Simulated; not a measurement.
# C₂H₉BSSi: one molecule under many settings

Aim: run C₂H₉BSSi under a spread of inputs, and see what each costs and gives.

The runs use an electronic-structure code, Gaussian basis; the settings change from run to run.

## (1) The relaxed structure

An earlier PBE0-D4 in a triple-zeta def2 set relaxation fixed the geometry.

14 atoms, charge 0, spin multiplicity 1.

Atoms are counted from 1 here; the program's logs count them from 0.

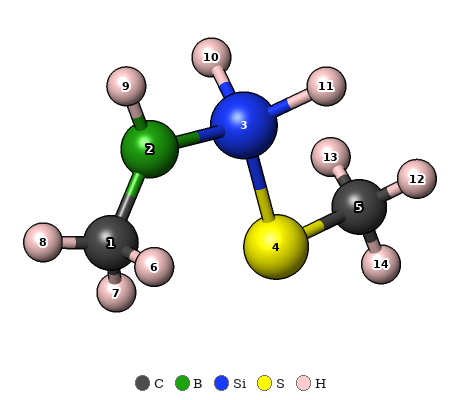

The structure; carbon dark grey, boron green, silicon blue, sulfur yellow, hydrogen pink; atoms are numbered from 1 in the order of the file.

## (2) B3LYP5/pcseg-2

This run has charge -1, multiplicity 2, high accuracy.

File in.yaml:

```yaml
crystal:
  periodic: [false, false, false]
  atoms:
    - {symbol: C, position_ang: [-1.931709, 1.265123, 1.277392]}
    - {symbol: B, position_ang: [-0.418140, 1.544282, 1.112124]}
    - {symbol: Si, position_ang: [0.840667, 0.373265, 0.058594]}
    - {symbol: S, position_ang: [-0.249493, -1.227606, -0.836947]}
    - {symbol: C, position_ang: [1.087360, -2.090116, -1.709664]}
    - {symbol: H, position_ang: [-1.974475, 0.682933, 2.216355]}
    - {symbol: H, position_ang: [-2.389128, 0.635308, 0.512680]}
    - {symbol: H, position_ang: [-2.541943, 2.153005, 1.457792]}
    - {symbol: H, position_ang: [0.071426, 2.476428, 1.690798]}
    - {symbol: H, position_ang: [1.534435, 1.167961, -1.001375]}
    - {symbol: H, position_ang: [1.924238, -0.177299, 0.929482]}
    - {symbol: H, position_ang: [1.841462, -2.449485, -1.009376]}
    - {symbol: H, position_ang: [1.551746, -1.439056, -2.450497]}
    - {symbol: H, position_ang: [0.640553, -2.944043, -2.218458]}
basis:
  gaussian: {orbitals: pcseg-2}
total_charge: -1
magnetization: {spin_polarized: true, initial_magnetization: 1}
hamiltonian: {xc: {name: B3LYP5}}
accuracy: high
output: {forces: true}
```

The run is started by

```sh
$ dft run in.yaml --threads 4 --pin off --events-out ev --progress --plain --max-ram 10444MiB
```

The log of the run:

```text
Functional definition: B3LYP5
  name "B3LYP5"
  cite "Stephens, Devlin, Chabalowski & Frisch, J. Phys. Chem. 98, 11623 (1994) doi:10.1021/j100096a001"
  cite "Becke, Phys. Rev. A 38, 3098 (1988) doi:10.1103/PhysRevA.38.3098"
  cite "Lee, Yang & Parr, Phys. Rev. B 37, 785 (1988) doi:10.1103/PhysRevB.37.785"
  cite "Vosko, Wilk & Nusair, Can. J. Phys. 58, 1200 (1980) doi:10.1139/p80-159"
  parameter a0 = 0.2
  parameter ax = 0.72
  parameter ac = 0.81
  exchange = (1 - a0 - ax)*slater_x + ax*b88_x + a0*exact_x
  correlation = (1 - ac)*vwn5_c + ac*lyp_c
5295 factors; integrals over basis functions are off by at most 8.3e-8 eV
mean field evaluation 1: about -21597.8448 eV, gradient 4.4e1 eV
mean field evaluation 2: about -21578.7936 eV, gradient 6.5e1 eV
mean field evaluation 4: about -21607.8709 eV, gradient 5.8e0 eV
mean field evaluation 8: about -21608.1891 eV, gradient 5.6e-1 eV
mean field evaluation 16: about -21608.1907 eV, gradient 3.9e-4 eV
mean field evaluation 32: about -21607.7178 eV, gradient 1.8e0 eV
mean field -21608.19074374 eV, -794.0863632747 hartree, gradient 4.5e-8 eV, S^2 0.753051; 1 other end points of the search recorded, 0 dependent functions left out
the calculation of the forces begins
reference -21608.19079459 eV, -794.0863651435 hartree; 29, 28 occupied and 255, 256 virtual orbitals, 5295 factors
Total energy: -21608.19079459 eV, -794.0863651435 hartree
Atom 0 at    -1.931709     1.265123     1.277392 Å, force    -0.648967    -0.612239     0.882854 eV/Å
Atom 1 at    -0.418140     1.544282     1.112124 Å, force     1.424690    -0.012763    -1.007524 eV/Å
Atom 2 at     0.840667     0.373265     0.058594 Å, force    -0.964407     1.982399     1.505844 eV/Å
Atom 3 at    -0.249493    -1.227606    -0.836947 Å, force    -0.218491    -0.394614    -0.200694 eV/Å
Atom 4 at     1.087360    -2.090116    -1.709664 Å, force     0.037077    -0.293527    -0.231523 eV/Å
Atom 5 at    -1.974475     0.682933     2.216355 Å, force    -0.562614    -0.052122    -0.009418 eV/Å
Atom 6 at    -2.389128     0.635308     0.512680 Å, force    -0.153671     0.080008    -0.100828 eV/Å
Atom 7 at    -2.541943     2.153005     1.457792 Å, force    -0.168706     0.089312    -0.164292 eV/Å
Atom 8 at     0.071426     2.476428     1.690798 Å, force     0.196570     0.126973     0.126599 eV/Å
Atom 9 at     1.534435     1.167961    -1.001375 Å, force     0.436564    -0.377791    -0.389168 eV/Å
Atom 10 at     1.924238    -0.177299     0.929482 Å, force     0.441763    -0.425049    -0.297635 eV/Å
Atom 11 at     1.841462    -2.449485    -1.009376 Å, force     0.027361     0.014080    -0.054057 eV/Å
Atom 12 at     1.551746    -1.439056    -2.450497 Å, force     0.046703    -0.043529     0.018367 eV/Å
Atom 13 at     0.640553    -2.944043    -2.218458 Å, force     0.106128    -0.081140    -0.078524 eV/Å
Dipole moment:     0.266993    -1.148363    -0.782522 e Å
```

Run time: 42 s. Hardware: 4 threads, shared host; peak memory 2.8 GiB.

Largest force 2.670 eV/Å, ⟨S²⟩ 0.753.

## (3) BHLYP/ANO-RCC-VTZP

Options: coordinates scaled by 1.25, a grid of angular degree 47.

File in.yaml:

```yaml
crystal:
  periodic: [false, false, false]
  atoms:
    - {symbol: C, position_ang: [-2.414636, 1.581404, 1.596740]}
    - {symbol: B, position_ang: [-0.522675, 1.930353, 1.390156]}
    - {symbol: Si, position_ang: [1.050834, 0.466581, 0.073243]}
    - {symbol: S, position_ang: [-0.311866, -1.534507, -1.046184]}
    - {symbol: C, position_ang: [1.359200, -2.612645, -2.137080]}
    - {symbol: H, position_ang: [-2.468093, 0.853666, 2.770444]}
    - {symbol: H, position_ang: [-2.986410, 0.794136, 0.640849]}
    - {symbol: H, position_ang: [-3.177429, 2.691256, 1.822241]}
    - {symbol: H, position_ang: [0.089283, 3.095535, 2.113497]}
    - {symbol: H, position_ang: [1.918044, 1.459951, -1.251719]}
    - {symbol: H, position_ang: [2.405297, -0.221624, 1.161853]}
    - {symbol: H, position_ang: [2.301828, -3.061856, -1.261720]}
    - {symbol: H, position_ang: [1.939682, -1.798820, -3.063121]}
    - {symbol: H, position_ang: [0.800692, -3.680053, -2.773073]}
basis:
  gaussian: {orbitals: ANO-RCC-VTZP, final_grid: {core_spheres: 20, valence_spheres: 16, degree: 47}}
hamiltonian: {xc: {name: BHLYP}}
```

The command is unchanged.

The log of the run:

```text
Functional definition: BHLYP
  name "BHLYP"
  cite "Becke, J. Chem. Phys. 98, 1372 (1993) doi:10.1063/1.464304"
  cite "Becke, Phys. Rev. A 38, 3098 (1988) doi:10.1103/PhysRevA.38.3098"
  cite "Lee, Yang & Parr, Phys. Rev. B 37, 785 (1988) doi:10.1103/PhysRevB.37.785"
  parameter a = 0.5
  exchange = (1 - a)*b88_x + a*exact_x
  correlation = lyp_c
2135 factors; their error is unknown
mean field evaluation 1: about -21641.5951 eV, gradient 3.3e1 eV
mean field evaluation 2: about -21640.6227 eV, gradient 3.8e1 eV
mean field evaluation 4: about -21645.0004 eV, gradient 1.6e0 eV
mean field evaluation 8: about -21645.0117 eV, gradient 6.0e-2 eV
mean field evaluation 16: about -21645.3582 eV, gradient 7.8e-5 eV
mean field -21645.35821711 eV, -795.4522427281 hartree, gradient 7.8e-5 eV, S^2 0.000000; 0 other end points of the search recorded, 0 dependent functions left out
reference -21645.35852682 eV, -795.4522541098 hartree; 28, 28 occupied and 256, 256 virtual orbitals, 2135 factors
Total energy: -21645.35852682 eV, -795.4522541098 hartree
Relativity: scalar
```

It took 12 s on 4 threads, shared host; peak memory 0.91 GiB.

## (4) wB97/def2-TZVP

This run has coordinates scaled by 1.25.

in.yaml: that of step 3 with these lines changed.

```diff
@@ -18,3 +18,4 @@
 basis:
-  gaussian: {orbitals: ANO-RCC-VTZP, final_grid: {core_spheres: 20, valence_spheres: 16, degree: 47}}
-hamiltonian: {xc: {name: BHLYP}}
+  gaussian: {orbitals: def2-TZVP}
+hamiltonian: {xc: {name: wB97}}
+output: {forces: true}
```

Launched as before.

The log of the run:

```text
Functional definition: wB97
  name "wB97"
  cite "Chai & Head-Gordon, J. Chem. Phys. 128, 084106 (2008) doi:10.1063/1.2834918"
  cite "Becke, J. Chem. Phys. 107, 8554 (1997) doi:10.1063/1.475007"
  parameter omega = 0.4/bohr
  parameter cx1 = 1.13116
  parameter cx2 = -2.74915
  parameter cx3 = 12.0900
  parameter cx4 = -5.71642
  parameter css1 = -2.55352
  parameter css2 = 11.8926
  parameter css3 = -26.9452
  parameter css4 = 17.0927
  parameter cos1 = 3.99051
  parameter cos2 = -17.0066
  parameter cos3 = 1.07292
  parameter cos4 = 8.88211
  # The coefficients of nought are those of the uniform gas.
  exchange = spin_sum(e_x_unif_sr(omega)*poly(b97_u_x, 1, cx1, cx2, cx3, cx4)) + exact_x_lr(omega)
  correlation = spin_sum(e_c_pw_same_spin*poly(b97_u_same, 1, css1, css2, css3, css4))
      + integral(e_c_pw_opposite_spin*poly(b97_u_opposite, 1, cos1, cos2, cos3, cos4))
1438 factors; their error is unknown
535 factors; integrals over basis functions are off by at most 2.4e-5 eV
mean field evaluation 1: about -21596.0606 eV, gradient 2.7e1 eV
mean field evaluation 2: about -21597.4124 eV, gradient 2.3e1 eV
mean field evaluation 4: about -21598.8772 eV, gradient 1.1e0 eV
mean field evaluation 8: about -21598.8863 eV, gradient 4.2e-2 eV
mean field evaluation 16: about -21598.8507 eV, gradient 2.7e-4 eV
mean field -21598.85070224 eV, -793.7431230805 hartree, gradient 3.6e-5 eV, S^2 0.000000; 0 other end points of the search recorded, 0 dependent functions left out
the calculation of the forces begins
reference -21598.85068634 eV, -793.7431224961 hartree; 28, 28 occupied and 193, 193 virtual orbitals, 1438 factors
Total energy: -21598.85068634 eV, -793.7431224961 hartree
Atom 0 at    -2.414636     1.581404     1.596740 Å, force    -0.502299    -0.748190     1.063905 eV/Å
Atom 1 at    -0.522675     1.930353     1.390156 Å, force    -1.120882     0.497040     0.717172 eV/Å
Atom 2 at     1.050834     0.466581     0.073243 Å, force     0.586239    -0.151998    -0.259227 eV/Å
Atom 3 at    -0.311866    -1.534507    -1.046184 Å, force     4.473382     0.536752    -0.529379 eV/Å
Atom 4 at     1.359200    -2.612645    -2.137080 Å, force     0.938908    -0.738395    -0.711988 eV/Å
Atom 5 at    -2.468093     0.853666     2.770444 Å, force     0.170096     2.417739    -3.922609 eV/Å
Atom 6 at    -2.986410     0.794136     0.640849 Å, force     2.100879     2.813514     3.274317 eV/Å
Atom 7 at    -3.177429     2.691256     1.822241 Å, force     2.757117    -3.803651    -0.876171 eV/Å
Atom 8 at     0.089283     3.095535     2.113497 Å, force    -1.515229    -2.939621    -1.834270 eV/Å
Atom 9 at     1.918044     1.459951    -1.251719 Å, force    -1.600265    -1.827403     2.317379 eV/Å
Atom 10 at     2.405297    -0.221624     1.161853 Å, force    -2.470330     1.158946    -1.959569 eV/Å
Atom 11 at     2.301828    -3.061856    -1.261720 Å, force    -3.431582     1.681204    -2.943672 eV/Å
Atom 12 at     1.939682    -1.798820    -3.063121 Å, force    -2.167585    -2.725224     3.338178 eV/Å
Atom 13 at     0.800692    -3.680053    -2.773073 Å, force     1.781551     3.829289     2.325931 eV/Å
Dipole moment:     0.146596     0.210328     0.125237 e Å
```

Run time: 6.5 s. Hardware: 4 threads, shared host; peak memory 0.47 GiB.

Largest force 4.824 eV/Å, dipole 1.37 D.

## (5) LC-wPBE/6-31G*

This run has a point charge of -1.00 e beside it, high accuracy.

File in.yaml:

```yaml
crystal:
  periodic: [false, false, false]
  atoms:
    - {symbol: C, position_ang: [-1.931709, 1.265123, 1.277392]}
    - {symbol: B, position_ang: [-0.418140, 1.544282, 1.112124]}
    - {symbol: Si, position_ang: [0.840667, 0.373265, 0.058594]}
    - {symbol: S, position_ang: [-0.249493, -1.227606, -0.836947]}
    - {symbol: C, position_ang: [1.087360, -2.090116, -1.709664]}
    - {symbol: H, position_ang: [-1.974475, 0.682933, 2.216355]}
    - {symbol: H, position_ang: [-2.389128, 0.635308, 0.512680]}
    - {symbol: H, position_ang: [-2.541943, 2.153005, 1.457792]}
    - {symbol: H, position_ang: [0.071426, 2.476428, 1.690798]}
    - {symbol: H, position_ang: [1.534435, 1.167961, -1.001375]}
    - {symbol: H, position_ang: [1.924238, -0.177299, 0.929482]}
    - {symbol: H, position_ang: [1.841462, -2.449485, -1.009376]}
    - {symbol: H, position_ang: [1.551746, -1.439056, -2.450497]}
    - {symbol: H, position_ang: [0.640553, -2.944043, -2.218458]}
basis:
  gaussian: {orbitals: "6-31G*", point_charges: [{charge: -1.00, position_ang: [6.289, 0.679, -0.574]}]}
hamiltonian: {xc: {name: LC-wPBE}}
accuracy: high
```

Same command.

The log of the run:

```text
Functional definition: LC-wPBE
  name "LC-wPBE"
  cite "Vydrov & Scuseria, J. Chem. Phys. 125, 234109 (2006) doi:10.1063/1.2409292"
  cite "Heyd & Scuseria, J. Chem. Phys. 120, 7274 (2004) doi:10.1063/1.1668634"
  cite "Ernzerhof & Perdew, J. Chem. Phys. 109, 3313 (1998) doi:10.1063/1.476928"
  cite "Perdew, Burke & Ernzerhof, Phys. Rev. Lett. 77, 3865 (1996) doi:10.1103/PhysRevLett.77.3865"
  parent pbe
  parameter omega = 0.4/bohr
  exchange = pbe_x_sr(omega) + exact_x_lr(omega)
  correlation = pbe_c
2386 factors; integrals over basis functions are off by at most 1.2e-8 eV
710 factors; integrals over basis functions are off by at most 1.9e-9 eV
mean field evaluation 1: about -21599.6691 eV, gradient 2.9e1 eV
mean field evaluation 2: about -21601.1486 eV, gradient 1.7e1 eV
mean field evaluation 4: about -21601.8214 eV, gradient 5.1e-1 eV
mean field evaluation 8: about -21601.8127 eV, gradient 5.6e-2 eV
mean field evaluation 16: about -21601.8127 eV, gradient 5.0e-5 eV
mean field -21601.81274105 eV, -793.8519759991 hartree, gradient 5.5e-8 eV, S^2 0.000000; 0 other end points of the search recorded, 0 dependent functions left out
reference -21601.81274105 eV, -793.8519759991 hartree; 28, 28 occupied and 73, 73 virtual orbitals, 2386 factors
Total energy: -21601.81274105 eV, -793.8519759991 hartree
```

Wall time 4 s (4 threads, shared host); peak memory 0.4 GiB.

## (6) LC-wPBE/aug-cc-pVDZ

Set apart from the defaults: atoms shaken by 0.03 Å, a grid of angular degree 23, a point charge of 0.50 e beside it, high accuracy.

File in.yaml:

```yaml
crystal:
  periodic: [false, false, false]
  atoms:
    - {symbol: C, position_ang: [-1.898430, 1.272921, 1.270187]}
    - {symbol: B, position_ang: [-0.348295, 1.527935, 1.083376]}
    - {symbol: Si, position_ang: [0.846495, 0.404660, 0.056750]}
    - {symbol: S, position_ang: [-0.208975, -1.280028, -0.820940]}
    - {symbol: C, position_ang: [1.073117, -2.080498, -1.758285]}
    - {symbol: H, position_ang: [-1.992925, 0.722895, 2.194861]}
    - {symbol: H, position_ang: [-2.413122, 0.643013, 0.490938]}
    - {symbol: H, position_ang: [-2.575804, 2.171974, 1.411446]}
    - {symbol: H, position_ang: [0.053872, 2.516598, 1.738289]}
    - {symbol: H, position_ang: [1.534043, 1.215520, -1.020360]}
    - {symbol: H, position_ang: [1.947086, -0.138818, 0.907271]}
    - {symbol: H, position_ang: [1.844337, -2.451357, -0.938707]}
    - {symbol: H, position_ang: [1.522237, -1.441784, -2.442341]}
    - {symbol: H, position_ang: [0.619239, -2.976078, -2.217682]}
basis:
  gaussian: {orbitals: aug-cc-pVDZ, final_grid: {core_spheres: 8, valence_spheres: 7, degree: 23}, point_charges: [{charge: 0.50, position_ang: [4.661, -0.751, 0.254]}]}
hamiltonian: {xc: {name: LC-wPBE}}
accuracy: high
```

Same command.

The log of the run:

```text
Functional definition: LC-wPBE
  name "LC-wPBE"
  cite "Vydrov & Scuseria, J. Chem. Phys. 125, 234109 (2006) doi:10.1063/1.2409292"
  cite "Heyd & Scuseria, J. Chem. Phys. 120, 7274 (2004) doi:10.1063/1.1668634"
  cite "Ernzerhof & Perdew, J. Chem. Phys. 109, 3313 (1998) doi:10.1063/1.476928"
  cite "Perdew, Burke & Ernzerhof, Phys. Rev. Lett. 77, 3865 (1996) doi:10.1103/PhysRevLett.77.3865"
  parent pbe
  parameter omega = 0.4/bohr
  exchange = pbe_x_sr(omega) + exact_x_lr(omega)
  correlation = pbe_c
4067 factors; integrals over basis functions are off by at most 4.0e-9 eV
1209 factors; integrals over basis functions are off by at most 2.3e-9 eV
mean field evaluation 1: about -21598.2638 eV, gradient 4.2e1 eV
mean field evaluation 2: about -21600.8093 eV, gradient 2.7e1 eV
mean field evaluation 4: about -21602.5836 eV, gradient 9.6e-1 eV
mean field evaluation 8: about -21602.5888 eV, gradient 1.8e-2 eV
mean field evaluation 16: about -21602.5888 eV, gradient 1.5e-5 eV
mean field -21602.58880244 eV, -793.8804957291 hartree, gradient 4.0e-8 eV, S^2 0.000000; 0 other end points of the search recorded, 0 dependent functions left out
reference -21602.58880244 eV, -793.8804957292 hartree; 28, 28 occupied and 176, 176 virtual orbitals, 4067 factors
Total energy: -21602.58880244 eV, -793.8804957292 hartree
```

It took 9 s on 4 threads, shared host; peak memory 1.5 GiB.

## (7) LC-wPBE/STO-3G

File in.yaml:

```yaml
crystal:
  periodic: [false, false, false]
  atoms:
    - {symbol: C, position_ang: [-1.931709, 1.265123, 1.277392]}
    - {symbol: B, position_ang: [-0.418140, 1.544282, 1.112124]}
    - {symbol: Si, position_ang: [0.840667, 0.373265, 0.058594]}
    - {symbol: S, position_ang: [-0.249493, -1.227606, -0.836947]}
    - {symbol: C, position_ang: [1.087360, -2.090116, -1.709664]}
    - {symbol: H, position_ang: [-1.974475, 0.682933, 2.216355]}
    - {symbol: H, position_ang: [-2.389128, 0.635308, 0.512680]}
    - {symbol: H, position_ang: [-2.541943, 2.153005, 1.457792]}
    - {symbol: H, position_ang: [0.071426, 2.476428, 1.690798]}
    - {symbol: H, position_ang: [1.534435, 1.167961, -1.001375]}
    - {symbol: H, position_ang: [1.924238, -0.177299, 0.929482]}
    - {symbol: H, position_ang: [1.841462, -2.449485, -1.009376]}
    - {symbol: H, position_ang: [1.551746, -1.439056, -2.450497]}
    - {symbol: H, position_ang: [0.640553, -2.944043, -2.218458]}
basis:
  gaussian: {orbitals: STO-3G}
hamiltonian: {xc: {name: LC-wPBE}}
```

Launched as before.

The log of the run:

```text
Functional definition: LC-wPBE
  name "LC-wPBE"
  cite "Vydrov & Scuseria, J. Chem. Phys. 125, 234109 (2006) doi:10.1063/1.2409292"
  cite "Heyd & Scuseria, J. Chem. Phys. 120, 7274 (2004) doi:10.1063/1.1668634"
  cite "Ernzerhof & Perdew, J. Chem. Phys. 109, 3313 (1998) doi:10.1063/1.476928"
  cite "Perdew, Burke & Ernzerhof, Phys. Rev. Lett. 77, 3865 (1996) doi:10.1103/PhysRevLett.77.3865"
  parent pbe
  parameter omega = 0.4/bohr
  exchange = pbe_x_sr(omega) + exact_x_lr(omega)
  correlation = pbe_c
522 factors; integrals over basis functions are off by at most 1.0e-4 eV
264 factors; integrals over basis functions are off by at most 4.0e-6 eV
mean field evaluation 1: about -21355.5294 eV, gradient 1.8e1 eV
mean field evaluation 2: about -21356.8338 eV, gradient 7.6e0 eV
mean field evaluation 4: about -21357.0169 eV, gradient 4.1e-1 eV
mean field evaluation 8: about -21356.8927 eV, gradient 3.7e-3 eV
mean field -21356.89269095 eV, -784.8513301705 hartree, gradient 2.4e-5 eV, S^2 0.000000; 0 other end points of the search recorded, 0 dependent functions left out
reference -21356.89269095 eV, -784.8513301707 hartree; 28, 28 occupied and 14, 14 virtual orbitals, 522 factors
Total energy: -21356.89269095 eV, -784.8513301707 hartree
```

Wall time 0.7 s (4 threads, shared host).

## (8) r2SCANh/def2-TZVP

Set apart from the defaults: multiplicity 3, a grid of angular degree 47, a point charge of 0.50 e beside it, D3(BJ) dispersion.

in.yaml: that of step 7 with these lines changed.

```diff
@@ -18,3 +18,5 @@
 basis:
-  gaussian: {orbitals: STO-3G}
-hamiltonian: {xc: {name: LC-wPBE}}
+  gaussian: {orbitals: def2-TZVP, final_grid: {core_spheres: 20, valence_spheres: 16, degree: 47}, point_charges: [{charge: 0.50, position_ang: [4.978, -0.521, 0.136]}]}
+magnetization: {spin_polarized: true, initial_magnetization: 2}
+hamiltonian: {xc: {name: r2SCANh}, dispersion: d3bj}
+output: {forces: true}
```

Same command.

The log of the run:

```text
Warning: the engine holds no damping parameters fitted to this dispersion correction and functional, so the run takes those fitted to r2scanh beside the three-body term, which d3bj leaves out (hamiltonian.dispersion, under Limitations)
Functional definition: r2SCANh
  name "r2SCANh"
  cite "Bursch, Neugebauer, Ehlert & Grimme, J. Chem. Phys. 156, 134105 (2022) doi:10.1063/5.0086040"
  cite "Furness, Kaplan, Ning, Perdew & Sun, J. Phys. Chem. Lett. 11, 8208 (2020) doi:10.1021/acs.jpclett.0c02405"
  cite "Furness, Kaplan, Ning, Perdew & Sun, J. Phys. Chem. Lett. 11, 9248 (2020) doi:10.1021/acs.jpclett.0c03077"
  parent r2scan
  parameter a = 0.1
  parameter k0 = 0.174
  parameter k1 = 0.065
  parameter a1 = 4.9479
  exchange = (1 - a)*r2scan_x(k0 = k0, k1 = k1, a1 = a1) + a*exact_x
  correlation = r2scan_c
1438 factors; their error is unknown
mean field evaluation 1: about -21589.2803 eV, gradient 5.3e1 eV
mean field evaluation 2: about -21502.6907 eV, gradient 1.1e2 eV
mean field evaluation 4: about -21602.0321 eV, gradient 2.0e1 eV
mean field evaluation 8: about -21604.8946 eV, gradient 6.6e-1 eV
mean field evaluation 16: about -21604.8978 eV, gradient 3.1e-2 eV
mean field evaluation 32: about -21601.7986 eV, gradient 1.7e1 eV
mean field -21604.89777317 eV, -793.9653488383 hartree, gradient 1.1e-5 eV, S^2 2.009113; 3 other end points of the search recorded, 0 dependent functions left out
the calculation of the forces begins
reference -21604.89779039 eV, -793.9653494713 hartree; 29, 27 occupied and 192, 194 virtual orbitals, 1438 factors
Total energy: -21604.99909447 eV, -793.9690723273 hartree
Atom 0 at    -1.931709     1.265123     1.277392 Å, force     0.244494    -1.697386     0.486514 eV/Å
Atom 1 at    -0.418140     1.544282     1.112124 Å, force    -1.441392     1.249461     0.474302 eV/Å
Atom 2 at     0.840667     0.373265     0.058594 Å, force     0.457661    -0.155039    -0.415764 eV/Å
Atom 3 at    -0.249493    -1.227606    -0.836947 Å, force    -0.518232     0.158298     0.198537 eV/Å
Atom 4 at     1.087360    -2.090116    -1.709664 Å, force     0.423164     0.242528     0.070059 eV/Å
Atom 5 at    -1.974475     0.682933     2.216355 Å, force    -0.400140    -0.002166    -0.210132 eV/Å
Atom 6 at    -2.389128     0.635308     0.512680 Å, force    -0.313100     0.153877    -0.015407 eV/Å
Atom 7 at    -2.541943     2.153005     1.457792 Å, force     0.206237     0.300165    -0.433684 eV/Å
Atom 8 at     0.071426     2.476428     1.690798 Å, force     1.332328    -0.241205    -0.330009 eV/Å
Atom 9 at     1.534435     1.167961    -1.001375 Å, force     0.032692     0.054932     0.039523 eV/Å
Atom 10 at     1.924238    -0.177299     0.929482 Å, force     0.157781    -0.031371     0.053534 eV/Å
Atom 11 at     1.841462    -2.449485    -1.009376 Å, force    -0.033980    -0.080509    -0.030733 eV/Å
Atom 12 at     1.551746    -1.439056    -2.450497 Å, force    -0.046550    -0.061987    -0.013131 eV/Å
Atom 13 at     0.640553    -2.944043    -2.218458 Å, force    -0.071482     0.085837     0.095946 eV/Å
Dipole moment:    -0.005517    -0.263519    -0.234602 e Å
```

Run time: 17 s. Hardware: 4 threads, shared host; peak memory 0.91 GiB.

Largest force 1.966 eV/Å, dipole 1.69 D, ⟨S²⟩ 2.009.

(Part 1 of 2 ends here.)
